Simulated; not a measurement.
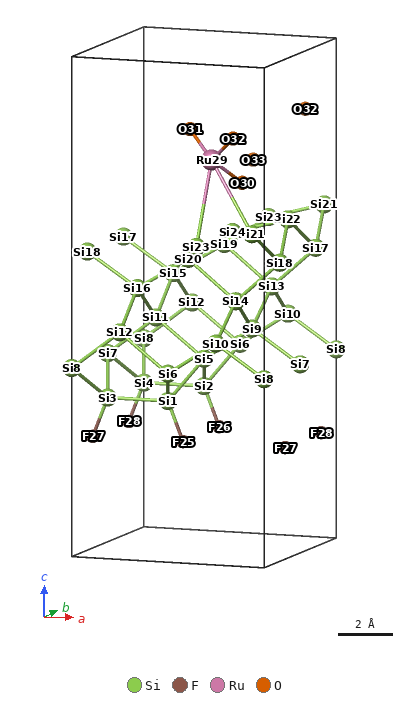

*The structure as given in the input (ball-and-stick view of the cell of the calculation, with the vacuum cut short, seen slightly off an axis; atoms are numbered from 1 in the order of the input). An atom can appear more than once, as a periodic image.*

**RuSi24O4F4: geometry relaxation (part 1 of 3)**

The run: geometry relaxation of RuSi24O4F4 (slab, 33 atoms in the cell). Method and program: DFT PBE+D3(BJ), scalar-relativistic, plane waves, PAW, no spin polarisation.

The structure derives from an entry of the Crystallography Open Database. The input holds or restrains some coordinates. Forces given for the steps count only the free coordinates. It belongs to a series of runs on one base structure; here: 1 RuO4 a cell, flat, over a hollow Si-Si site. Figures and captions count atoms from 1; the log counts them from 0 in places.

## What the program printed
```
Engine: dft, x86_64-unknown-linux-gnu
Pseudopotentials: kind: paw
Pseudopotential: Si, paw, valence charge 4, recommended cutoff 420 eV (normal), Si.paw
Pseudopotential: F, paw, valence charge 7, recommended cutoff 420 eV (normal), F.paw
Pseudopotential: Ru, paw, valence charge 16, recommended cutoff 420 eV (normal), Ru.paw
Pseudopotential: O, paw, valence charge 6, recommended cutoff 420 eV (normal), O.paw
Functional definition: PBE
  parameter kappa = 0.804
  parameter beta = 0.06672455060314922
  exchange = pbe_x(kappa = kappa, mu = beta*pi^2/3)
  correlation = pbe_c(beta = beta)
Crystal: 33 atoms, lattice volume = 1675.712 Å³
Basis set: ecut = 420 eV, 32755 PW (Γ), exchange–correlation on 108×108×384 points (8 copies of the dense FFT grid, shifted against one another)
Bands: 115, of which v1, the nominal top of the filled ones, is band 82 counted from 1 (81 counted from 0)
Symmetry: 1 space group operations
Space group: P1 (ITA 1), of the structure as read, at distance tolerance 1.2e-4 Å
k-points: 4
Non-local potential: Si, projectors of the file, l = 0: 2, l = 1: 2, l = 2: 2
Non-local potential: F, projectors of the file, l = 0: 2, l = 1: 2, l = 2: 1
Non-local potential: Ru, projectors of the file, l = 0: 3, l = 1: 2, l = 2: 2, l = 3: 1
Non-local potential: O, projectors of the file, l = 0: 2, l = 1: 2, l = 2: 1
PAW form: soft (Blöchl's): semilocal exchange-correlation on the pseudo side does not see the compensation charge
PAW one-centre angular grid: Si, 110 points (default); XC on 64 Gauss nodes
PAW one-centre angular grid: F, 110 points (default); XC on 64 Gauss nodes
PAW one-centre angular grid: Ru, 590 points (default); XC on 64 Gauss nodes
PAW one-centre angular grid: O, 110 points (default); XC on 64 Gauss nodes
Initial density: superposition of atomic densities (neutral atoms: chi_scale 0, normalization atom), corrected by the library's trained network
Initial wavefunctions: pseudopotential atomic-orbital guess
Functional: x = pbe(κ = 0.804, μ = 0.2195149727645171), c = pbe(β = 0.06672455060314922)
SCF iter   1: F=—  HF=-26638.590808 eV  |F-HF|=—  |Δ(HF+E_count)|=         —  Δρ=8.33e-3  dr2=3.28e0  ethr=1.77e-3  p=-0.163 e·Å  D=-1.76e-2 V/Å  ΔV_dip=0.50 eV  dr2_dipole=4.13e-1  V_vac-E_F(+/−)=6.07/5.56 eV  ⟨swp⟩=8.0  Hψ=2514  notcnv=0  defer=47
efield: sawtooth ramp at fractional position 0.9692 (placed from the atoms, in the widest stretch of the axis that holds none; the zero of the levels goes with the place), width 0.0400; the density the first Hamiltonian is built on has a dipole p = -0.163 e·Å; the dipole correction subtracts the counter field D = -1.76e-2 V/Å, which shifts the + side's vacuum level by +0.50 eV against the − side's; the planar-averaged density in the ramp window peaks in size at 7.2e-6 e/Å³
preconditioner: auto → Resta (q_TF=auto, 1.852 Å⁻¹)  ε∞=2.9  [insulator: Δε(μ)=0.337 eV  Ē_g=7.851 eV  σ=0.050 eV  W_gap=1.00  n_scr=180 (ndim 8)  ℏωp=10.7 eV  f_vac=0.589  D(μ)=0.00/eV (n_scr^D=0)  ε∞_Penn≈2.9  vacuum switching on, ρ_ref=4.5e-3 e/Å³]
SCF iter   2: F=—  HF=-26642.871367 eV  |F-HF|=—  |Δ(HF+E_count)|=    4.28e0  Δρ=3.33e-2  dr2=1.05e2  ethr=1.77e-3  p=0.445 e·Å  D=4.80e-2 V/Å  ΔV_dip=-1.37 eV  dr2_dipole=3.25e1  V_vac-E_F(+/−)=5.39/6.75 eV  ⟨swp⟩=3.2  Hψ=885  notcnv=0  defer=101  recentre
preconditioner: auto → LDOS  [metal: Δε(μ)=0.015 eV  Ē_g=7.876 eV  σ=0.050 eV  W_gap=0.17  n_scr=180 (ndim 8)  ℏωp=10.7 eV  f_vac=0.589  D(μ)=12.54/eV (n_scr^D=42)  β→1.0]
SCF iter   3: F=—  HF=-26638.446283 eV  |F-HF|=—  |Δ(HF+E_count)|=    4.43e0  Δρ=6.48e-3  dr2=2.34e0  ethr=1.77e-3  p=-0.133 e·Å  D=-1.43e-2 V/Å  ΔV_dip=0.41 eV  dr2_dipole=4.23e-1  V_vac-E_F(+/−)=6.07/5.67 eV  ⟨swp⟩=3.0  Hψ=864  notcnv=0  defer=93
SCF iter   4: F=—  HF=-26638.262408 eV  |F-HF|=—  |Δ(HF+E_count)|=   1.84e-1  Δρ=4.08e-3  dr2=9.83e-1  ethr=1.43e-3  p=-0.044 e·Å  D=-4.79e-3 V/Å  ΔV_dip=0.14 eV  dr2_dipole=1.97e-1  V_vac-E_F(+/−)=5.97/5.83 eV  ⟨swp⟩=1.2  Hψ=533  notcnv=0  defer=93
SCF iter   5: F=—  HF=-26638.318183 eV  |F-HF|=—  |Δ(HF+E_count)|=   5.58e-2  Δρ=9.71e-3  dr2=6.27e0  ethr=6.00e-4  p=0.102 e·Å  D=1.10e-2 V/Å  ΔV_dip=-0.31 eV  dr2_dipole=1.71e0  V_vac-E_F(+/−)=5.87/6.18 eV  ⟨swp⟩=2.8  Hψ=559  notcnv=0  defer=106  recentre
SCF iter   6: F=—  HF=-26638.210733 eV  |F-HF|=—  |Δ(HF+E_count)|=   1.07e-1  Δρ=2.41e-3  dr2=2.82e-1  ethr=6.00e-4  p=0.010 e·Å  D=1.08e-3 V/Å  ΔV_dip=-0.03 eV  dr2_dipole=6.45e-2  V_vac-E_F(+/−)=5.95/5.98 eV  ⟨swp⟩=1.8  Hψ=497  notcnv=0  defer=106
SCF iter   7: F=—  HF=-26638.198958 eV  |F-HF|=—  |Δ(HF+E_count)|=   1.18e-2  Δρ=9.99e-4  dr2=3.20e-2  ethr=1.72e-4  p=0.031 e·Å  D=3.34e-3 V/Å  ΔV_dip=-0.10 eV  dr2_dipole=1.12e-3  V_vac-E_F(+/−)=5.92/6.02 eV  ⟨swp⟩=1.0  Hψ=399  notcnv=0  defer=106
SCF iter   8: F=—  HF=-26638.198660 eV  |F-HF|=—  |Δ(HF+E_count)|=   2.98e-4  Δρ=6.83e-4  dr2=2.14e-2  ethr=1.95e-5  p=0.041 e·Å  D=4.39e-3 V/Å  ΔV_dip=-0.13 eV  dr2_dipole=3.78e-3  V_vac-E_F(+/−)=5.90/6.02 eV  ⟨swp⟩=2.0  Hψ=394  notcnv=0  defer=106
SCF iter   9: F=—  HF=-26638.197961 eV  |F-HF|=—  |Δ(HF+E_count)|=   6.99e-4  Δρ=2.87e-4  dr2=4.25e-3  ethr=1.31e-5  p=0.038 e·Å  D=4.11e-3 V/Å  ΔV_dip=-0.12 eV  dr2_dipole=1.04e-3  V_vac-E_F(+/−)=5.90/6.02 eV  ⟨swp⟩=1.0  Hψ=406  notcnv=0  defer=106
SCF iter  10: F=—  HF=-26638.197991 eV  |F-HF|=—  |Δ(HF+E_count)|=   3.04e-5  Δρ=2.03e-4  dr2=2.90e-3  ethr=2.59e-6  p=0.036 e·Å  D=3.85e-3 V/Å  ΔV_dip=-0.11 eV  dr2_dipole=7.84e-4  V_vac-E_F(+/−)=5.91/6.02 eV  ⟨swp⟩=1.0  Hψ=381  notcnv=0  defer=106
SCF iter  11: F=—  HF=-26638.197959 eV  |F-HF|=—  |Δ(HF+E_count)|=   3.18e-5  Δρ=7.48e-5  dr2=2.98e-4  ethr=1.77e-6  p=0.034 e·Å  D=3.65e-3 V/Å  ΔV_dip=-0.10 eV  dr2_dipole=2.07e-5  V_vac-E_F(+/−)=5.91/6.02 eV  ⟨swp⟩=1.0  Hψ=381  notcnv=0  defer=106
SCF iter  12: F=-26638.197933 eV  HF=-26638.197936 eV  |F-HF|=2.63e-6  |Δ(HF+E_count)|=   2.36e-5  Δρ=2.60e-5  dr2=2.49e-5  ethr=2.44e-8  p=0.033 e·Å  D=3.60e-3 V/Å  ΔV_dip=-0.10 eV  dr2_dipole=9.39e-7  V_vac-E_F(+/−)=5.91/6.02 eV  ⟨swp⟩=26.5  Hψ=5684  notcnv=0
WARN: dispersion: an atom stands within reach of a switch of its C6 between two reference coordination numbers of its element: through that C6 alone, e_disp changes by 0.025 eV or more while the distances to its neighbours run over a stretch of 0.05 Å that contains this geometry (sites counted from 0 in the run's list of atoms or, in a supercell that it derives, in that cell's: here a list of 33) — site 23 (Si): coordination number 3.411 (about 3.27 to 3.56 with every neighbour 0.05 Å farther or nearer), switch near 3.404 between the references 3.868 (weight 0.51) and 2.941 (weight 0.49), e_disp changing by some 0.03 eV. This is how the published method behaves, and the energy and the forces stay consistent. Where you compare this geometry's total energy with another's, compare their components.e_disp too, and, where the geometries are yours to choose, keep both on one side of the switch, which a site's coordination number tells: a relaxation that ends in reach of it can search the other side under relax.adjacent_minimum: search, except where no move that the cell, the constraints and the symmetry allow carries the atom there
SCF 1 converged in 12 iterations: F = -26638.197933 eV  dr2 = 2.49e-5
  greatest PAW one-centre occupation: 0.997 electrons in one spin orbital (limit 2), on the Ru atom at site 28 (counted from 0), in its partial waves of l = 0
relax step   1: F+E_penalty+E_count = -26638.19793308 eV  Δ(F+E_penalty+E_count) = +0.000e0 eV  max|allowed force component| = 3.386e0 eV/Å  Δτ_max = 0.0000 Å  (12 SCF iters, dr2 threshold 4.00e-5 eV, accepted)
Initial density: handed on by an earlier stage of this run
Initial wavefunctions: those handed on with the density
iter 1 solved again at ethr=1.35e-3 eV; its pass at ethr=3.10e-3 eV (dr2=2.22e0 eV) is discarded
SCF iter   1: F=—  HF=-26638.820063 eV  |F-HF|=—  |Δ(HF+E_count)|=         —  Δρ=9.07e-3  dr2=2.24e0  ethr=1.35e-3  p=0.033 e·Å  D=3.60e-3 V/Å  ΔV_dip=-0.10 eV  dr2_dipole=2.11e-1  V_vac-E_F(+/−)=5.92/6.02 eV  ⟨swp⟩=1.0  Hψ=1687  notcnv=0  defer=81
efield: sawtooth ramp at fractional position 0.9692 (handed on by an earlier solve), width 0.0400; the density the first Hamiltonian is built on has a dipole p = 0.033 e·Å; the dipole correction subtracts the counter field D = 3.60e-3 V/Å, which shifts the + side's vacuum level by -0.10 eV against the − side's; the planar-averaged density in the ramp window peaks in size at 1.1e-6 e/Å³
preconditioner: auto → LDOS  [insulator: Δε(μ)=0.095 eV  Ē_g=7.837 eV  σ=0.050 eV  W_gap=0.54  n_scr=180 (ndim 8)  ℏωp=10.7 eV  f_vac=0.590  D(μ)=16.65/eV (n_scr^D=76)  ε∞_Penn≈2.9  β→1.0]
SCF iter   2: F=—  HF=-26638.658449 eV  |F-HF|=—  |Δ(HF+E_count)|=   1.62e-1  Δρ=6.49e-3  dr2=6.76e-1  ethr=1.35e-3  p=0.014 e·Å  D=1.53e-3 V/Å  ΔV_dip=-0.04 eV  dr2_dipole=1.01e-1  V_vac-E_F(+/−)=5.94/5.98 eV  ⟨swp⟩=3.0  Hψ=718  notcnv=0  defer=81
SCF iter   3: F=—  HF=-26638.626213 eV  |F-HF|=—  |Δ(HF+E_count)|=   3.22e-2  Δρ=1.15e-3  dr2=4.01e-2  ethr=4.12e-4  p=0.024 e·Å  D=2.54e-3 V/Å  ΔV_dip=-0.07 eV  dr2_dipole=4.91e-3  V_vac-E_F(+/−)=5.94/6.01 eV  ⟨swp⟩=3.0  Hψ=884  notcnv=0  defer=106
SCF iter   4: F=—  HF=-26638.628515 eV  |F-HF|=—  |Δ(HF+E_count)|=   2.30e-3  Δρ=4.16e-4  dr2=5.28e-3  ethr=2.44e-5  p=0.023 e·Å  D=2.43e-3 V/Å  ΔV_dip=-0.07 eV  dr2_dipole=6.92e-4  V_vac-E_F(+/−)=5.93/6.00 eV  ⟨swp⟩=2.2  Hψ=640  notcnv=0  defer=106
SCF iter   5: F=—  HF=-26638.629214 eV  |F-HF|=—  |Δ(HF+E_count)|=   6.99e-4  Δρ=1.88e-4  dr2=1.16e-3  ethr=3.22e-6  p=0.025 e·Å  D=2.66e-3 V/Å  ΔV_dip=-0.08 eV  dr2_dipole=1.27e-5  V_vac-E_F(+/−)=5.93/6.00 eV  ⟨swp⟩=2.0  Hψ=572  notcnv=0  defer=106
SCF iter   6: F=—  HF=-26638.629393 eV  |F-HF|=—  |Δ(HF+E_count)|=   1.79e-4  Δρ=8.38e-5  dr2=2.75e-4  ethr=7.05e-7  p=0.025 e·Å  D=2.65e-3 V/Å  ΔV_dip=-0.08 eV  dr2_dipole=1.93e-6  V_vac-E_F(+/−)=5.93/6.00 eV  ⟨swp⟩=2.0  Hψ=546  notcnv=0  defer=106
SCF iter   7: F=-26638.629402 eV  HF=-26638.629408 eV  |F-HF|=6.59e-6  |Δ(HF+E_count)|=   1.53e-5  Δρ=3.51e-5  dr2=3.79e-5  ethr=6.10e-8  p=0.025 e·Å  D=2.67e-3 V/Å  ΔV_dip=-0.08 eV  dr2_dipole=1.14e-6  V_vac-E_F(+/−)=5.93/6.00 eV  ⟨swp⟩=25.0  Hψ=5343  notcnv=0
WARN: dispersion: an atom stands within reach of a switch of its C6 between two reference coordination numbers of its element: through that C6 alone, e_disp changes by 0.025 eV or more while the distances to its neighbours run over a stretch of 0.05 Å that contains this geometry (sites counted from 0 in the run's list of atoms or, in a supercell that it derives, in that cell's: here a list of 33) — site 23 (Si): coordination number 3.398 (about 3.26 to 3.54 with every neighbour 0.05 Å farther or nearer), switch near 3.404 between the references 2.941 (weight 0.51) and 3.868 (weight 0.49), e_disp changing by some 0.03 eV. This is how the published method behaves, and the energy and the forces stay consistent. Where you compare this geometry's total energy with another's, compare their components.e_disp too, and, where the geometries are yours to choose, keep both on one side of the switch, which a site's coordination number tells: a relaxation that ends in reach of it can search the other side under relax.adjacent_minimum: search, except where no move that the cell, the constraints and the symmetry allow carries the atom there
SCF 2 converged in 7 iterations: F = -26638.629402 eV  dr2 = 3.79e-5
relax step   2: F+E_penalty+E_count = -26638.62940188 eV  Δ(F+E_penalty+E_count) = -4.315e-1 eV  max|allowed force component| = 1.746e0 eV/Å  Δτ_max = 0.1961 Å  (7 SCF iters, dr2 threshold 1.00e-4 eV, accepted)
[... from here on the SCF iterations and repeated set-up lines of each step are left out, up to the last step ...]
SCF 3 converged in 12 iterations: F = -26639.219578 eV  dr2 = 2.70e-6
relax step   3: F+E_penalty+E_count = -26639.21957847 eV  Δ(F+E_penalty+E_count) = -5.902e-1 eV  max|allowed force component| = 2.023e0 eV/Å  Δτ_max = 0.1958 Å  (12 SCF iters, dr2 threshold 1.00e-4 eV, accepted)
SCF 4 converged in 12 iterations: F = -26639.777332 eV  dr2 = 4.11e-6
relax step   4: F+E_penalty+E_count = -26639.77733189 eV  Δ(F+E_penalty+E_count) = -5.578e-1 eV  max|allowed force component| = 1.074e0 eV/Å  Δτ_max = 0.1945 Å  (12 SCF iters, dr2 threshold 1.00e-4 eV, accepted)
SCF 5 converged in 6 iterations: F = -26640.145687 eV  dr2 = 2.13e-5
relax step   5: F+E_penalty+E_count = -26640.14568726 eV  Δ(F+E_penalty+E_count) = -3.684e-1 eV  max|allowed force component| = 9.114e-1 eV/Å  Δτ_max = 0.1947 Å  (6 SCF iters, dr2 threshold 1.00e-4 eV, accepted)
SCF 6 converged in 8 iterations: F = -26640.495418 eV  dr2 = 1.77e-5
relax step   6: F+E_penalty+E_count = -26640.49541828 eV  Δ(F+E_penalty+E_count) = -3.497e-1 eV  max|allowed force component| = 6.326e-1 eV/Å  Δτ_max = 0.1969 Å  (8 SCF iters, dr2 threshold 1.00e-4 eV, accepted)
SCF 7 converged in 6 iterations: F = -26640.933275 eV  dr2 = 1.67e-5
relax step   7: F+E_penalty+E_count = -26640.93327540 eV  Δ(F+E_penalty+E_count) = -4.379e-1 eV  max|allowed force component| = 1.278e0 eV/Å  Δτ_max = 0.1932 Å  (6 SCF iters, dr2 threshold 1.00e-4 eV, accepted)
SCF 8 converged in 8 iterations: F = -26641.400485 eV  dr2 = 1.73e-5
relax step   8: F+E_penalty+E_count = -26641.40048472 eV  Δ(F+E_penalty+E_count) = -4.672e-1 eV  max|allowed force component| = 4.641e-1 eV/Å  Δτ_max = 0.1947 Å  (8 SCF iters, dr2 threshold 1.00e-4 eV, accepted)
SCF 9 converged in 8 iterations: F = -26641.596056 eV  dr2 = 1.43e-5
relax step   9: F+E_penalty+E_count = -26641.59605580 eV  Δ(F+E_penalty+E_count) = -1.956e-1 eV  max|allowed force component| = 4.148e-1 eV/Å  Δτ_max = 0.1947 Å  (8 SCF iters, dr2 threshold 2.84e-5 eV, accepted)
SCF 10 converged in 8 iterations: F = -26641.720306 eV  dr2 = 5.54e-6
relax step  10: F+E_penalty+E_count = -26641.72030607 eV  Δ(F+E_penalty+E_count) = -1.243e-1 eV  max|allowed force component| = 3.628e-1 eV/Å  Δτ_max = 0.1970 Å  (8 SCF iters, dr2 threshold 2.27e-5 eV, accepted)
SCF 11 converged in 8 iterations: F = -26641.809552 eV  dr2 = 1.01e-5
relax step  11: F+E_penalty+E_count = -26641.80955221 eV  Δ(F+E_penalty+E_count) = -8.925e-2 eV  max|allowed force component| = 2.634e-1 eV/Å  Δτ_max = 0.2000 Å  (8 SCF iters, dr2 threshold 1.00e-4 eV, accepted)
SCF 12 converged in 7 iterations: F = -26641.887461 eV  dr2 = 3.02e-5
relax step  12: F+E_penalty+E_count = -26641.88746097 eV  Δ(F+E_penalty+E_count) = -7.791e-2 eV  max|allowed force component| = 2.002e-1 eV/Å  Δτ_max = 0.1957 Å  (7 SCF iters, dr2 threshold 3.66e-5 eV, accepted)
SCF 13 converged in 8 iterations: F = -26641.934704 eV  dr2 = 6.43e-6
relax step  13: F+E_penalty+E_count = -26641.93470418 eV  Δ(F+E_penalty+E_count) = -4.724e-2 eV  max|allowed force component| = 1.422e-1 eV/Å  Δτ_max = 0.2000 Å  (8 SCF iters, dr2 threshold 2.11e-5 eV, accepted)
SCF 14 converged in 8 iterations: F = -26641.967074 eV  dr2 = 6.00e-6
relax step  14: F+E_penalty+E_count = -26641.96707442 eV  Δ(F+E_penalty+E_count) = -3.237e-2 eV  max|allowed force component| = 2.696e-1 eV/Å  Δτ_max = 0.1940 Å  (8 SCF iters, dr2 threshold 1.02e-5 eV, accepted)
SCF 15 converged in 7 iterations: F = -26641.986790 eV  dr2 = 2.40e-5
relax step  15: F+E_penalty+E_count = -26641.98679030 eV  Δ(F+E_penalty+E_count) = -1.972e-2 eV  max|allowed force component| = 2.693e-1 eV/Å  Δτ_max = 0.1939 Å  (7 SCF iters, dr2 threshold 3.67e-5 eV, accepted)
SCF 16 converged in 6 iterations: F = -26641.996538 eV  dr2 = 5.42e-5
relax step  16: F+E_penalty+E_count = -26641.99653814 eV  Δ(F+E_penalty+E_count) = -9.748e-3 eV  max|allowed force component| = 2.358e-1 eV/Å  Δτ_max = 0.1958 Å  (6 SCF iters, dr2 threshold 7.23e-5 eV, accepted)
SCF 17 converged in 7 iterations: F = -26642.000886 eV  dr2 = 1.55e-5
relax step  17: F+E_penalty+E_count = -26642.00088598 eV  Δ(F+E_penalty+E_count) = -4.348e-3 eV  max|allowed force component| = 1.909e-1 eV/Å  Δτ_max = 0.1436 Å  (7 SCF iters, dr2 threshold 4.27e-5 eV, accepted)
SCF 18 converged in 6 iterations: F = -26642.004069 eV  dr2 = 1.60e-5
relax step  18: F+E_penalty+E_count = -26642.00406937 eV  Δ(F+E_penalty+E_count) = -3.183e-3 eV  max|allowed force component| = 1.131e-1 eV/Å  Δτ_max = 0.0992 Å  (6 SCF iters, dr2 threshold 2.39e-5 eV, accepted)
SCF 19 converged in 7 iterations: F = -26642.006718 eV  dr2 = 2.29e-6
relax step  19: F+E_penalty+E_count = -26642.00671801 eV  Δ(F+E_penalty+E_count) = -2.649e-3 eV  max|allowed force component| = 5.848e-2 eV/Å  Δτ_max = 0.0851 Å  (7 SCF iters, dr2 threshold 4.48e-6 eV, accepted)
SCF 20 converged in 11 iterations: F = -26642.008890 eV  dr2 = 3.90e-8
relax step  20: F+E_penalty+E_count = -26642.00888950 eV  Δ(F+E_penalty+E_count) = -2.171e-3 eV  max|allowed force component| = 1.154e-1 eV/Å  Δτ_max = 0.1557 Å  (11 SCF iters, accepted)
SCF 21 converged in 7 iterations: F = -26642.006408 eV  dr2 = 2.74e-6
```

Cost: the PBE+D3(BJ) relaxation behind this (33 atoms in its input) took 3.7 min (wall time) on 4 threads of AMD EPYC 9R45 (Zen 5), with a peak memory of 4.3 GiB. The command was `dft run input.yaml --threads 4 --pin off --max-ram 10240MiB --backend cpu --events-out ev --progress --plain --runs-dir out`. The host was shared with other jobs. The program was a development build.
